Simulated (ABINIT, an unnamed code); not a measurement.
# BaLiF3 (Pm-3m): Bethe-Salpeter spectra with ABINIT, part 2 of 3

Aim: the absorption spectrum of BaLiF3 (Pm-3m) with electron-hole interaction, and what each part of the kernel does.

ABINIT 10.8.3.22 (patched build) and the unnamed code; LDA and many-body steps on it, plane waves. Known limits of the many-body steps: not at the basis limit; no spin-orbit coupling; coarse k mesh; bindings not settled in the k mesh.

So far. Step 5 (Excitons): The lowest state lies at 8.410 eV, 1.742 eV under the direct gap. Step 6 (Triplet (no exchange term)): The lowest triplet lies at 8.401 eV; without spin-orbit coupling triplets are dark, so no spectrum is read.

### Step 7. Beyond Tamm-Dancoff

Level of this step: Bethe-Salpeter equation on LDA with a scissors shift, plane waves, norm-conserving pseudopotentials (ABINIT).

Input file run.abi:

```
acell 3*1.0 Angstrom
rprim 
  3.988581640000 0.000000000000 0.000000000000
  0.000000000000 3.988581640000 0.000000000000
  0.000000000000 0.000000000000 3.988581640000
ntypat 3
znucl 56 3 9
natom 5
typat 1 2 3 3 3
xred 
  0.000000000000 0.000000000000 0.000000000000
  0.500000000000 0.500000000000 0.500000000000
  0.000000000000 0.500000000000 0.500000000000
  0.500000000000 0.500000000000 0.000000000000
  0.500000000000 0.000000000000 0.500000000000
pp_dirpath "pseudos"
pseudos "Ba.upf, Li.upf, F.upf"
ecut 36
ngkpt 2 2 2
nshiftk 1
shiftk 0 0 0
kptopt 1
chksymbreak 0
istwfk *1
occopt 1
irdwfk 1
optdriver 99
bs_calctype 1
mbpt_sciss 3.602 eV
bs_loband 9
nband 20
bs_exchange_term 1
bs_coulomb_term 11
bs_coupling 1
bs_algorithm 1
bs_freq_mesh 0 14 0.1 eV
zcut 0.15 eV
ecuteps 3.6
ecutwfn 18
inclvkb 2
irdscr 1
indata_prefix "in"
outdata_prefix "out"
tmpdata_prefix "tmp"
```

The run is started by

```sh
$ abinit run.abi > log
```

Numbers of over 12 decimals in the logs are rounded to 6 here.

The log of the run:

```text
.Version 10.8.3.22 of ABINIT. v10.8.2 released Aug 2026.

 Symmetries : space group Pm -3 m (#221); Bravais cP (primitive cubic)
[... echo of the input left out ...]
== DATASET  1 ==================================================================
-   mpi_nproc: 1, omp_nthreads: -1 (-1 if OMP is not activated)

--- !DatasetInfo
iteration_state: {dtset: 1, }
dimensions: {natom: 5, nkpt: 4, mband: 20, nsppol: 1, nspinor: 1, nspden: 1, mpw: 1596, }
cutoff_energies: {ecut:  18.0, pawecutdg:  -1.0, }
electrons: {nelect:   3.40000000E+01, charge:   0.00000000E+00, occopt:   1.00000000E+00, tsmear:   1.00000000E-02, }

 Exciton: Calculation of dielectric properties by solving the Bethe-Salpeter equation
 in frequency domain and reciprocal space on a transitions basis set.
 Based on a program developed by L. Reining, V. Olevano, F. Sottile,
 S. Albrecht, and G. Onida. Incorporated in ABINIT by M. Giantomassi.

.Using double precision arithmetic ; gwpc =  8

[... cell and pseudopotentials left out ...]
--------------------------------------------------------------------------------

 ==== K-mesh for the wavefunctions ====
 Number of points in the irreducible wedge :     4
[... list of points left out ...]
 Together with 48 symmetry operations and time-reversal symmetry
 yields     8 points in the full Brillouin Zone.

 ==== Q-mesh for the screening function ====
 Number of points in the irreducible wedge :     4
[... list of points left out ...]
 Together with 48 symmetry operations and time-reversal symmetry
 yields     8 points in the full Brillouin Zone.

 vcoul_init : cutoff-mode = AUXILIARY_FUNCTION
 q-points for optical limit:   1
     1)      0.000010    0.000020    0.000030
 setmesh: FFT mesh size selected  =    24x   24x   24
[...]
q = (  0.000000  0.000000  1.199603) [r.l.u.]
 q = (  1.199603  0.000000  0.000000) [r.l.u.]
 q = (  0.000000  1.199603  0.000000) [r.l.u.]
 q = (  0.000000  0.000000  1.199603) [r.l.u.]
 Number of electrons calculated from density =   33.9429; Expected =   34.0000
 average of density, n =  0.079268
 r_s =    1.4441
 omega_plasma =   27.1584 [eV]

. Writing resonant excitonic Hamiltonian on file out_BSR; file size=   0.00 [Gb].
. Writing coupling excitonic Hamiltonian on file out_BSC; file size=   0.00 [Gb].
. Direct diagonalization of the full excitonic Hamiltonian, Matrix size= 432
. Using LAPACK sequential version to solve FHv = ev with H positive definite.
 First excitonic eigenvalue:    8.42 [eV].
 Last  excitonic eigenvalue:   15.06 [eV].

 GW  direct gap      10.15  0.00 [eV]
 EXC direct gap       8.42  0.00 [eV]
 EXC binding energy   1.73  0.00 [eV]

 Excitonic eigenvalues up to the GW energy gap [eV]
217 (  8.42  0.00)
218 (  8.42  0.00)
219 (  8.42  0.00)
[...]
245 ( 10.12  0.00)
246 ( 10.13  0.00)

 Macroscopic dielectric function:
 omega [eV] <KS_RPA_nlf>  <GW_RPA_nlf>  <BSE>
   0.0000   1.7805   0.0000   1.5529   0.0000   1.6804  -0.0000
   0.1000   1.7806   0.0003   1.5530   0.0001   1.6804   0.0002
   0.2000   1.7809   0.0006   1.5531   0.0002   1.6806   0.0004
[...]
0.8000   1.7872   0.0025   1.5553   0.0009   1.6848   0.0017
   0.9000   1.7890   0.0029   1.5559   0.0010   1.6860   0.0019

 Writing KS-RPA macroscopic dielectric function without local fields to file: out_RPA_NLF_MDF
 Writing GW-RPA macroscopic dielectric function without local fields to file: out_GW_NLF_MDF
 Writing EXC Macroscopic dielectric function to file: out_EXC_MDF

== END DATASET(S) ==============================================================
================================================================================

 -outvars: echo values of variables after computation  --------
           etotal      0.0000000000E+00
            nband          20
             nkpt           4
          spgroup         221
 [... the other variables as echoed above ...]

 Calculation completed.
```

Hardware: 1 MPI rank of Arm Neoverse V2, shared host.

Numbers from this step:

* direct gap of the transition levels: 10.15 eV
* transitions in the window: 216
* lowest state: 8.42 eV
* binding of the lowest state below the direct gap: 1.732 eV
* Coulomb term of one mesh cell: 1.921 eV

The binding is 0.90 times the screened Coulomb term of one mesh cell (1.92 eV), so it is not shown settled.

The lowest state lies at 8.420 eV, 1.732 eV under the direct gap.

The ε₂ has structure finer than the step of the table below, so its rows give means over 0.5 eV, whole bins alone (the curve runs from 0 to 13.9 eV). Peaks (eV: height): BSE 9.20: 9.44, 9.60: 6.24, 10.70: 2.90, 13.00: 2.86; no electron-hole interaction 11.00: 3.08, 11.70: 5.29, 13.00: 6.02; Kohn-Sham, no shift 7.40: 3.07, 8.10: 5.29, 9.40: 6.02, 11.10: 3.32.

Mean over the three Cartesian directions of q; broadening 0.15 eV; transition window only. Limits: finite bands, cutoff and mesh; no spin-orbit coupling; coarse k mesh; exciton not shown settled in the k mesh. ε₂ against photon energy; means over each step:

```csv
photon energy (eV),BSE,no electron-hole interaction,"Kohn-Sham, no shift"
0.5,0.00104,5.4e-4,0.00158
1.0,0.00212,0.00110,0.00322
1.5,0.00328,0.00168,0.00502
2.0,0.00455,0.00230,0.00704
2.5,0.00600,0.00298,0.00945
3.0,0.00765,0.00372,0.0124
3.5,0.00964,0.00454,0.0162
4.0,0.0121,0.00550,0.0212
4.5,0.0153,0.00660,0.0283
5.0,0.0195,0.00791,0.0391
5.5,0.0252,0.00953,0.0570
6.0,0.0335,0.0115,0.0914
6.5,0.0463,0.0140,0.180
7.0,0.0677,0.0174,0.704
7.5,0.108,0.0219,2.30
8.0,0.204,0.0284,4.18
8.5,0.557,0.0381,1.83
9.0,4.25,0.0539,2.97
9.5,5.90,0.0834,4.23
10.0,2.36,0.154,1.01
10.5,1.70,0.469,0.526
11.0,1.39,2.14,1.99
11.5,0.986,3.77,0.630
12.0,0.507,2.37,0.220
12.5,0.516,2.46,0.124
13.0,1.81,4.59,0.0513
13.5,0.329,1.38,0.0341
```

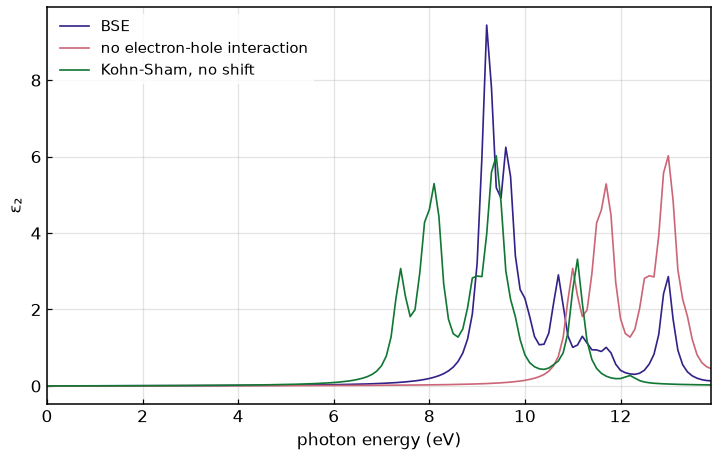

ε₂ against photon energy.

### Step 8. RPA with local fields (no direct term)

run.abi, as its differences from that of step 7:

```diff
@@ -30,8 +30,8 @@
 bs_loband 9
-nband 20
+nband 23
 bs_exchange_term 1
-bs_coulomb_term 11
-bs_coupling 1
-bs_algorithm 1
-bs_freq_mesh 0 14 0.1 eV
+bs_coulomb_term 0
+bs_coupling 0
+bs_algorithm 2
+bs_freq_mesh 0 16 0.1 eV
 zcut 0.15 eV
@@ -41,2 +41,4 @@
 irdscr 1
+bs_haydock_niter 300
+bs_haydock_tol -0.02 0
 indata_prefix "in"
```

The run is started by

```sh
$ abinit run.abi > log
```

The log of the run:

```text
.Version 10.8.3.22 of ABINIT. v10.8.2 released Aug 2026.

 Symmetries : space group Pm -3 m (#221); Bravais cP (primitive cubic)
[... echo of the input left out ...]
== DATASET  1 ==================================================================
-   mpi_nproc: 1, omp_nthreads: -1 (-1 if OMP is not activated)

--- !DatasetInfo
iteration_state: {dtset: 1, }
dimensions: {natom: 5, nkpt: 4, mband: 23, nsppol: 1, nspinor: 1, nspden: 1, mpw: 1596, }
cutoff_energies: {ecut:  18.0, pawecutdg:  -1.0, }
[...]
0.1000   2.0304   0.0004   1.7463   0.0001   1.7377   0.0001
   0.2000   2.0307   0.0007   1.7464   0.0003   1.7378   0.0003
[...]
0.8000   2.0381   0.0030   1.7490   0.0011   1.7404   0.0010
   0.9000   2.0402   0.0033   1.7498   0.0012   1.7411   0.0012

== END DATASET(S) ==============================================================
================================================================================

 -outvars: echo values of variables after computation  --------
           etotal      0.0000000000E+00
            nband          23
             nkpt           4
          spgroup         221
 [... the other variables as echoed above ...]

 Calculation completed.
```

Numbers from this step:

- direct gap of the transition levels: 10.15 eV
- transitions in the window: 432

The ε₂ has structure finer than the step of the table below, so its rows give means over 1 eV, whole bins alone (the curve runs from 0 to 15.9 eV). Peaks (eV: height): BSE 11.0: 2.62, 11.7: 5.22, 13.1: 6.18, 14.7: 3.65, 15.4: 2.64; no electron-hole interaction 11.0: 3.09, 11.7: 5.30, 13.0: 6.08, 14.7: 3.69, 15.4: 2.56; Kohn-Sham, no shift 7.4: 3.08, 8.1: 5.31, 9.4: 6.08, 11.1: 3.68, 11.8: 2.56, 13.0: 2.61.

Mean over the three Cartesian directions of q; broadening 0.15 eV; transition window only. Limits: finite bands, cutoff and mesh; no spin-orbit coupling; coarse k mesh. The ε₂ by photon energy; means over each step:

```csv
photon energy (eV),BSE,no electron-hole interaction,"Kohn-Sham, no shift"
1,0.0013,0.00135,0.00375
2,0.00268,0.00278,0.00816
3,0.0043,0.00445,0.0142
4,0.00632,0.00655,0.0240
5,0.00903,0.00939,0.0437
6,0.0129,0.0135,0.103
7,0.0191,0.0201,1.04
8,0.0303,0.0322,3.18
9,0.0557,0.0602,3.24
10,0.158,0.180,1.62
11,1.67,1.94,2.16
12,2.74,2.87,1.40
13,3.66,3.62,1.76
14,1.28,1.35,0.234
15,2.13,2.10,0.116
```

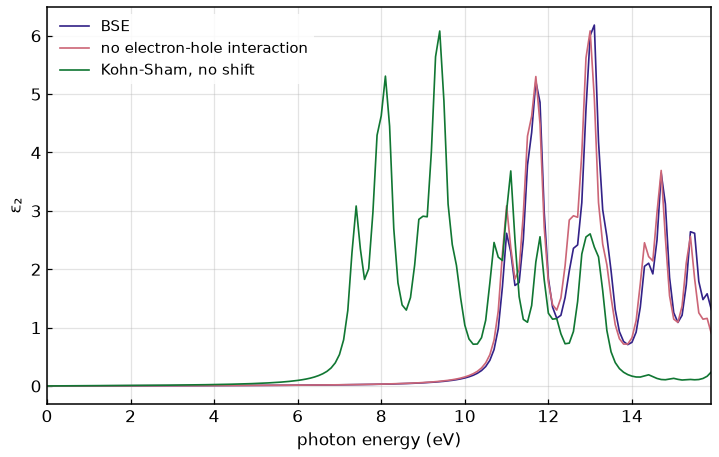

ε₂ against photon energy.

### Step 9. Dielectric constant by perturbation theory

This step: unnamed code; DFT, LDA, linear response to an electric field, plane waves, PAW.

The response to a uniform field gives ε∞, a yardstick for the screening that GW builds on its mesh.

Input file input.yaml:

```yaml
crystal:
  lattice:
    - [3.98858164, 0.0, 0.0]
    - [0.0, 3.98858164, 0.0]
    - [0.0, 0.0, 3.98858164]
  atoms:
    - { symbol: Ba, position: [0.0, 0.0, 0.0] }
    - { symbol: Li, position: [0.5, 0.5, 0.5] }
    - { symbol: F, position: [0.0, 0.5, 0.5] }
    - { symbol: F, position: [0.5, 0.5, 0.0] }
    - { symbol: F, position: [0.5, 0.0, 0.5] }
kpoints:
  mp_grid: { grid: [6, 6, 6] }
hamiltonian:
  xc: lda
scf:
  occupations: { method: fixed }
dielectric: {}
```

The run is started by

```sh
$ dft run input.yaml --threads 1 --pin off --max-ram 1382MiB --backend cpu --events-out ev --progress --plain --runs-dir out
```

The log of the run:

```text
Engine: dft, aarch64-unknown-linux-gnu
Pseudopotentials: kind: paw
Pseudopotential: Ba, paw, valence charge 10, recommended cutoff 420 eV (normal), Ba.paw
Pseudopotential: Li, paw, valence charge 3, recommended cutoff 420 eV (normal), Li.paw
Pseudopotential: F, paw, valence charge 7, recommended cutoff 420 eV (normal), F.paw
Functional definition: SPW92
  exchange = slater_x
  correlation = pw_c
[...]
1.05051    0.00000   -0.00000
        -0.00000    1.05051    0.00000
[...]
site 2:
[...]
site 3:
[...]
0.00000    0.00000   -1.03877
    site 4:
        -1.37936   -0.00000   -0.00000
        -0.00000   -1.03877    0.00000
         0.00000    0.00000   -1.37936
  Z* charge neutrality: 2.395e-5 e pre-enforcement
  k-mesh period / interband length: 23.9 Å / 0.95 Å = 25.17 at k = (0.0000, 0.0000, 0.0000), direct gap 6.569 eV — 14 or more, which is no proof of convergence
[key lines of the parts left out:]
SCF converged after 8 iterations
Free energy (F): -8372.083078 eV
Fermi energy:    4.496536 eV
```

Elapsed: 15 s, on 1 thread; peak memory 0.45 GiB.

The field response gives a mean ε∞ of 2.66, which the model screening below takes as its input.

### Step 10. Model screening

This step: ABINIT 10.8.3.22 (patched build); Bethe-Salpeter equation on LDA with a scissors shift, plane waves, norm-conserving pseudopotentials.

run.abi, as its differences from that of step 8:

```diff
@@ -32,3 +32,3 @@
 bs_exchange_term 1
-bs_coulomb_term 0
+bs_coulomb_term 21
 bs_coupling 0
@@ -40,3 +40,4 @@
 inclvkb 2
-irdscr 1
+mdf_epsinf 2.66
+irdden 1
 bs_haydock_niter 300
```

The run is started by

```sh
$ abinit run.abi > log
```

The log of the run:

```text
.Version 10.8.3.22 of ABINIT. v10.8.2 released Aug 2026.

 Symmetries : space group Pm -3 m (#221); Bravais cP (primitive cubic)
[... echo of the input left out ...]
== DATASET  1 ==================================================================
-   mpi_nproc: 1, omp_nthreads: -1 (-1 if OMP is not activated)

--- !DatasetInfo
iteration_state: {dtset: 1, }
dimensions: {natom: 5, nkpt: 4, mband: 23, nsppol: 1, nspinor: 1, nspden: 1, mpw: 1596, }
cutoff_energies: {ecut:  18.0, pawecutdg:  -1.0, }
[...]
0.1000   2.0304   0.0004   1.7463   0.0001   1.9202   0.0003
   0.2000   2.0307   0.0007   1.7464   0.0003   1.9204   0.0005
[...]
0.8000   2.0381   0.0030   1.7490   0.0011   1.9255   0.0020
   0.9000   2.0402   0.0033   1.7498   0.0012   1.9269   0.0023

== END DATASET(S) ==============================================================
================================================================================

 -outvars: echo values of variables after computation  --------
           etotal      0.0000000000E+00
            nband          23
             nkpt           4
          spgroup         221
 [... the other variables as echoed above ...]

 Calculation completed.
```

Numbers from this step:

| Item | Value |
| --- | --- |
| direct gap of the transition levels | 10.15 eV |
| transitions in the window | 432 |
| Coulomb term of one mesh cell | 1.928 eV |

The ε₂ has structure finer than the step of the table below, so its rows give means over 1 eV, whole bins alone (the curve runs from 0 to 15.9 eV). Peaks (eV: height): BSE 9.2: 9.31, 9.6: 7.20, 10.7: 3.28, 12.5: 3.75, 14.7: 2.29; no electron-hole interaction 11.0: 3.09, 11.7: 5.30, 13.0: 6.08, 14.7: 3.69, 15.4: 2.56; Kohn-Sham, no shift 7.4: 3.08, 8.1: 5.31, 9.4: 6.08, 11.1: 3.68, 11.8: 2.56, 13.0: 2.61.

Mean over the three Cartesian directions of q; broadening 0.15 eV; transition window only. Limits: finite bands, cutoff and mesh; no spin-orbit coupling; coarse k mesh; exciton not shown settled in the k mesh. ε₂ against photon energy; means over each step:

```csv
photon energy (eV),BSE,no electron-hole interaction,"Kohn-Sham, no shift"
1,0.00258,0.00135,0.00375
2,0.00553,0.00278,0.00816
3,0.00922,0.00445,0.0142
4,0.0145,0.00655,0.0240
5,0.0230,0.00939,0.0437
6,0.0390,0.0135,0.103
7,0.0776,0.0201,1.04
8,0.240,0.0322,3.18
9,4.06,0.0602,3.24
10,3.12,0.180,1.62
11,1.85,1.94,2.16
12,1.48,2.87,1.40
13,1.83,3.62,1.76
14,1.00,1.35,0.234
15,1.07,2.10,0.116
```

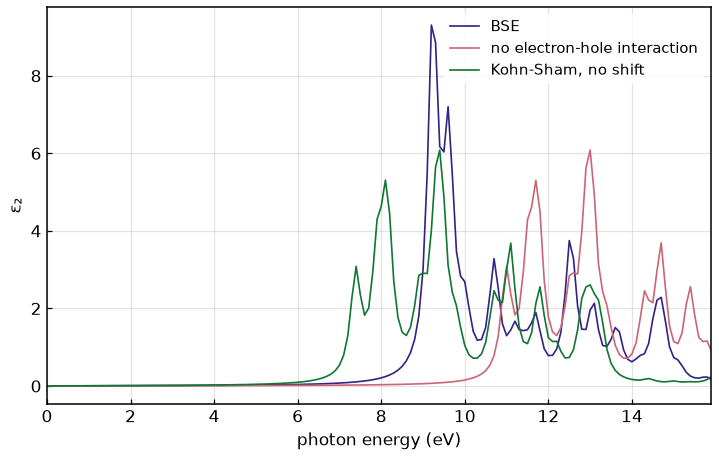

ε₂ against photon energy.

### Step 11. Empty states on the mesh, 4×4×4 mesh, 34 bands

This step: DFT, LDA, plane waves, norm-conserving pseudopotentials.

run.abi, as its differences from that of step 10:

```diff
@@ -18,28 +18,15 @@
 ecut 36
-ngkpt 2 2 2
+ngkpt 4 4 4
 nshiftk 1
-shiftk 0 0 0
-kptopt 1
+shiftk 0.11 0.21 0.31
+kptopt 3
 chksymbreak 0
+iscf -2
+irdden 1
 istwfk *1
-occopt 1
-irdwfk 1
-optdriver 99
-bs_calctype 1
-mbpt_sciss 3.602 eV
-bs_loband 9
-nband 23
-bs_exchange_term 1
-bs_coulomb_term 21
-bs_coupling 0
-bs_algorithm 2
-bs_freq_mesh 0 16 0.1 eV
-zcut 0.15 eV
-ecuteps 3.6
-ecutwfn 18
-inclvkb 2
-mdf_epsinf 2.66
-irdden 1
-bs_haydock_niter 300
-bs_haydock_tol -0.02 0
+nband 34
+nbdbuf 4
+tolwfr 1e-09
+nstep 60
+prtvol 0
 indata_prefix "in"
```

The run is started by

```sh
$ abinit run.abi > log
```

The log of the run:

```text
.Version 10.8.3.22 of ABINIT. v10.8.2 released Aug 2026.

 Symmetries : space group Pm -3 m (#221); Bravais cP (primitive cubic)
[... echo of the input left out ...]
== DATASET  1 ==================================================================
-   mpi_nproc: 1, omp_nthreads: -1 (-1 if OMP is not activated)

--- !DatasetInfo
iteration_state: {dtset: 1, }
dimensions: {natom: 5, nkpt: 64, mband: 34, nsppol: 1, nspinor: 1, nspden: 1, mpw: 4440, }
cutoff_energies: {ecut:  36.0, pawecutdg:  -1.0, }
[...]
0.06551    0.31164    0.31279    0.36343    0.43013    0.43105    0.43169    0.65844
   0.66538    0.66903    0.68848    0.79487    0.82203    0.82755    0.83043    0.84135
   0.85074    0.90276
 prteigrs : prtvol=0 or 1, do not print more k-points.

== END DATASET(S) ==============================================================
================================================================================

 -outvars: echo values of variables after computation  --------
            nband          34
             nkpt          64
          spgroup         221
 [... the other variables as echoed above ...]

 Calculation completed.
```

This step gave:

| Property | Result |
| --- | --- |
| gap | 6.698 eV |
| k of the valence top | 0.0275, 0.0525, 0.0775 |
| k of the conduction bottom | 0.0275, 0.0525, 0.0775 |
| least direct gap | 6.698 eV |
| k points computed | 64 |
| lowest point of the top converged band, above the valence top | 16.67 eV |

On this mesh the gap is 6.698 eV.

[end of part 2 of 3]

[Paths, hosts, dates, memory and timing lines, banners, echoed tables and standing remarks are left out of the program output.]

[Logs are printed without paths, hosts, clocks, repeated set-up lines and the standing remarks that a program may print on its own settings, such as how far it seeks lower states.]

[Runs of the session that timed out or met a known fault of the program may be left out.]

[Hosts, paths, dates, database ids (printed as entryN), source tags and the programs' standing remarks are cut or masked in the printed files.]

[G0W0 gaps are taken among the corrected bands and points alone; a level outside them can change the order at an edge.]

[Where the unnamed code stands beside ABINIT at settings called matched, ABINIT's density can come from a denser mesh and the files from another edition; pairs whose starting gaps differed by over 0.03 eV were left out, so agreement reads better than it is.]
